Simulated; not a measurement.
# TaCo3: magnetic states

This session on TaCo3 sets out to find which magnetic order is lowest.

Method: DFT PBE, scalar-relativistic, plane waves, PAW.

1 further run of the same task is left out (set aside as unsound or not needed).

### Step 1. Starting point

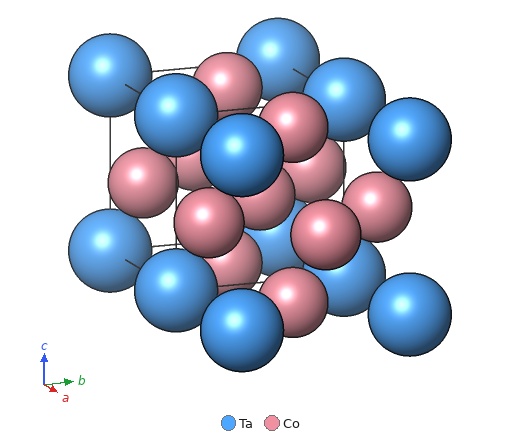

Start, viewed slightly off an axis; tantalum blue, cobalt pink. 2×1×1 cells are drawn. Atoms on the faces are drawn again on the opposite ones.

Structure file:

```
CELL_PARAMETERS angstrom
3.67000 0.00000 0.00000
0.00000 3.67000 0.00000
0.00000 0.00000 3.67000
ATOMIC_POSITIONS crystal
Ta 0.00000 0.00000 0.00000
Co 0.00000 0.50000 0.50000
Co 0.50000 0.00000 0.50000
Co 0.50000 0.50000 0.00000
```

Source of the structure: the Crystallography Open Database. It is taken as it stands there.

### Step 2. The base input

The input, input.yaml:

```yaml
crystal:
  lattice:
    - [3.67, 0.0, 0.0]
    - [0.0, 3.67, 0.0]
    - [0.0, 0.0, 3.67]
  atoms:
    - { symbol: Ta, position: [0.0, 0.0, 0.0] }
    - { symbol: Co, position: [0.0, 0.5, 0.5] }
    - { symbol: Co, position: [0.5, 0.0, 0.5] }
    - { symbol: Co, position: [0.5, 0.5, 0.0] }
basis:
  ecutwfc: 420
kpoints:
  mp_grid: { grid: [12, 12, 12] }
hamiltonian:
  xc: pbe
scf:
  occupations: { method: gaussian, width: 0.1 }
output:
  forces: true
  stress: true
  eigenvalues: true
  populations: true
  write_density: true
  write_potential: true
  elf: true
  volumetric_format: npy
```

It was run beforehand and gave: -6327.9083 eV/atom at zero smearing, pressure -6.61 GPa, largest force 0.000 eV/Å, no gap on the mesh, in 7 SCF cycles and 5.9 s.

### Step 3. Magnetic start: large parallel starting moments

The input, input.yaml:

```yaml
crystal:
  lattice:
    - [3.67, 0.0, 0.0]
    - [0.0, 3.67, 0.0]
    - [0.0, 0.0, 3.67]
  atoms:
    - { symbol: Ta, position: [0.0, 0.0, 0.0] }
    - { symbol: Co, position: [0.0, 0.5, 0.5], spin: 4.5 }
    - { symbol: Co, position: [0.5, 0.0, 0.5], spin: 4.5 }
    - { symbol: Co, position: [0.5, 0.5, 0.0], spin: 4.5 }
basis:
  ecutwfc: 420
kpoints:
  mp_grid: { grid: [12, 12, 12] }
hamiltonian:
  xc: pbe
scf:
  occupations: { method: gaussian, width: 0.1 }
  lower_state_search: "off"
output:
  forces: true
  stress: true
  eigenvalues: true
  populations: true
magnetization:
  spin_polarized: true
```

Started as:

```sh
$ dft run input.yaml --threads 1 --pin off --max-ram 2560MiB --backend cpu --events-out ev --progress --plain --runs-dir out
```

Output, shortened:

```text
Warning: RAYON_NUM_THREADS=1 ignored (pool sized by the plan → 1); use --threads N
[...]
Pseudopotentials: kind: paw
Pseudopotential: Ta, paw, valence charge 13, recommended cutoff 420 eV (normal), Ta.paw
Pseudopotential: Co, paw, valence charge 17, recommended cutoff 420 eV (normal), Co.paw
Functional definition: PBE
[...]
Crystal: 4 atoms, lattice volume = 49.431 Å³
Basis set: ecut = 420 eV, 949 PW (Γ), exchange–correlation on 50×50×50 points (8 copies of the dense FFT grid, shifted against one another)
Bands: 47, of which v1, the nominal top of the filled ones, is band 32 counted from 1 (31 counted from 0)
Symmetry: 48 space group operations
Space group: Pm-3m (ITA 221), of the structure as read, at distance tolerance 3.7e-5 Å
Magnetic group: BNS 221.92 (UNI 1594), of the structure as read, at distance tolerance 3.7e-5 Å
k-points: 84 of 1728
[...]
Starting moments: Σ|m| = 13.5 μB on 3 of 4 sites
[...]
SCF iter   1: F=—  HF=-25305.471510 eV  |F-HF|=—  |Δ(HF+E_count)|=         —  Δρ=2.45e-1 (↑2.45e-1 ↓2.18e-1)  dr2=1.37e0  dr2_m=2.40e1  M=5.696 μB ∫|m|=6.578 μB  β_m=0.30  ethr=2.13e-3  ⟨swp⟩=1.2  Hψ=36696  notcnv=0
[...]
spin=Collinear: Kerker preconditioning applied to the charge; magnetization (m = ρ↑ − ρ↓) channel mixes plain (no charge-response kernel on spin).
[...]
spin-set hold released at iteration 9 (site moments contracting): the magnetisation degrees of freedom join the quasi-Newton model from the next iteration; the mixer history was flushed
[...]
WARN: the starting moments were not kept: the SCF closed with an absolute magnetisation of 1.1e-5 μB, where they sum to 13.5 μB in size (3 sites). That is at most 0.1 of that sum. Measured as dr2_m measures the in/out step, that magnetisation stands 8.0e-11 eV from none, at or under the [...]
SCF converged after 49 iterations
Stability not told: the lowest value that the SCF's own minimisation read on its close, 1.4e-1 (residual 3.1e-3), is positive but too near zero to vouch for directions that it does not look along: no lower mode is shown, and none is ruled out
Magnetization: 0.0000 μB (32.0000 up, 32.0000 down)
Absolute magnetization: 0.0000 μB (∫|ρ↑−ρ↓|, with the PAW one-centre terms)
Spin contamination: 0.0000 ħ² per cell (⟨S²⟩ above its minimum at these occupations)
Per-site moments (μB) at R_I (Å): [(-9.82072430084179e-7, 1.0704712783687846), (2.9348147136244646e-6, 1.0704712783687846), (2.9348147132253207e-6, 1.0704712783687846), (2.9348147137144403e-6, 1.0704712783687846)]
Free energy (F): -25311.642108 eV
[...]
E sigma→0 (E₀):  -25311.633206 eV
Entropy (-TS):   -0.017804 eV (-4.451 meV/atom)
Fermi energy:    19.098237 eV
[...]
--- Forces (eV/Å), atoms counted from 1 ---
  atom   1  Ta    -0.00000000     0.00000000     0.00000000
  atom   2  Co     0.00000000    -0.00000000     0.00000000
  atom   3  Co     0.00000000    -0.00000000     0.00000000
  atom   4  Co     0.00000000    -0.00000000     0.00000000
[...]
--- Stress (GPa, compression-positive) ---
       -6.608000      -0.000000       0.000000
       -0.000000      -6.608000       0.000000
        0.000000       0.000000      -6.608000
  P = ⅓ Tr σ = -6.6080 GPa (-66.080 kbar)
--- Band table (eV; the first three rows and the last of 168) ---
[...]
--- Löwdin populations: 4 sites ---
  site symbol       q [e]    m [muB]
     0     Ta     13.0039    -0.0000
     1     Co     16.7597     0.0000
     2     Co     16.7597     0.0000
     3     Co     16.7597     0.0000
  spilling = 0.011202 (of n_electrons = 64.000000)
```

Wall time 2.6 min (1 thread of INTEL XEON PLATINUM 8581C at 2.30GHz (Emerald Rapids), shared host); peak memory 1.3 GiB.

Read-out: -6327.9083 eV/atom at zero smearing, pressure -6.61 GPa and no gap on the mesh. The moments have vanished. The log warns that the starting moments were lost.

### Step 4. Magnetic start: ferrimagnetic in the cell, signs ++-

Changes to input.yaml since step 3:

```diff
@@ -7,5 +7,5 @@
     - { symbol: Ta, position: [0.0, 0.0, 0.0] }
-    - { symbol: Co, position: [0.0, 0.5, 0.5], spin: 4.5 }
-    - { symbol: Co, position: [0.5, 0.0, 0.5], spin: 4.5 }
-    - { symbol: Co, position: [0.5, 0.5, 0.0], spin: 4.5 }
+    - { symbol: Co, position: [0.0, 0.5, 0.5], spin: 3.0 }
+    - { symbol: Co, position: [0.5, 0.0, 0.5], spin: 3.0 }
+    - { symbol: Co, position: [0.5, 0.5, 0.0], spin: -3.0 }
 basis:
```

Started as:

```sh
$ dft run input.yaml --threads 1 --pin off --max-ram 2560MiB --backend cpu --events-out ev --progress --plain --runs-dir out
```

Output, shortened:

```text
Warning: RAYON_NUM_THREADS=1 ignored (pool sized by the plan → 1); use --threads N
[...]
[... 4 set-up lines as earlier in the session ...]
[...]
Crystal: 4 atoms, lattice volume = 49.431 Å³
Basis set: ecut = 420 eV, 949 PW (Γ), exchange–correlation on 50×50×50 points (8 copies of the dense FFT grid, shifted against one another)
Bands: 44, of which v1, the nominal top of the filled ones, is band 32 counted from 1 (31 counted from 0)
Symmetry: 16 space group operations
Space group: P4/mmm (ITA 123), of the structure as read, at distance tolerance 3.7e-5 Å
Magnetic group: BNS 123.339 (UNI 999), of the structure as read, at distance tolerance 3.7e-5 Å
k-points: 196 of 1728
[...]
Starting moments: Σ|m| = 9 μB on 3 of 4 sites
[...]
WARN: the starting moments were not kept: the SCF closed with an absolute magnetisation of 8.4e-6 μB, where they sum to 9 μB in size (3 sites). That is at most 0.1 of that sum. Measured as dr2_m measures the in/out step, that magnetisation stands 3.1e-11 eV from none, at or under the [...]
Per-site moments (μB) at R_I (Å): [(3.8660992881149954e-7, 1.0704712783687846), (-2.8764376762419156e-7, 1.0704712783687846), (-2.8764376742676877e-7, 1.0704712783687846), (-1.8385655537886658e-6, 1.0704712783687846)]
Free energy (F): -25311.642108 eV
[...]
E sigma→0 (E₀):  -25311.633206 eV
Entropy (-TS):   -0.017804 eV (-4.451 meV/atom)
Fermi energy:    19.098245 eV
[...]
--- Forces (eV/Å), atoms counted from 1 ---
  atom   1  Ta    -0.00000000    -0.00000000     0.00000000
  atom   2  Co     0.00000000     0.00000000     0.00000000
  atom   3  Co    -0.00000000     0.00000000     0.00000000
  atom   4  Co     0.00000000     0.00000000     0.00000000
[...]
--- Stress (GPa, compression-positive) ---
       -6.608116       0.000000       0.000000
        0.000000      -6.608116       0.000000
        0.000000       0.000000      -6.608214
  P = ⅓ Tr σ = -6.6081 GPa (-66.081 kbar)
--- Band table (eV; the first three rows and the last of 392) ---
[...]
--- Löwdin populations: 4 sites ---
  site symbol       q [e]    m [muB]
     0     Ta     13.0040     0.0000
     1     Co     16.7597    -0.0000
     2     Co     16.7597    -0.0000
     3     Co     16.7597    -0.0000
  spilling = 0.011202 (of n_electrons = 64.000000)
```

Run time: 55 s. Hardware: 1 thread of INTEL XEON PLATINUM 8581C at 2.30GHz (Emerald Rapids), shared host; peak memory 0.83 GiB.

Result: -6327.9083 eV/atom at zero smearing, pressure -6.61 GPa and no gap on the mesh. The moments have vanished. The log warns that the starting moments were lost.

### Step 5. The magnetic starts in order of energy

All runs keep the base geometry. Signs run over the atoms with starting moments. Energies are extrapolated to zero smearing. The moments by site are integrated in spheres around the atoms, sized by the neighbour distance.

```csv
start,ends,energy above the lowest (meV/atom),site moments (μB),gap on the mesh (eV),pressure (GPa),CPU time
no spin,non-magnetic (imposed),0.00,none,metal,-6.6,5.9 s
large parallel starting moments,non-magnetic,0.00,none over 0.05,metal,-6.6,2.7 min
"ferrimagnetic in the cell, signs ++-",non-magnetic,0.00,none over 0.05,metal,-6.6,55 s
```

### Step 6. Results

| quantity | value |
| --- | --- |
| magnetic state | non-magnetic from all starts in the table |

In words: No start in the table keeps a moment. The runs treat Ta without spin-orbit coupling.
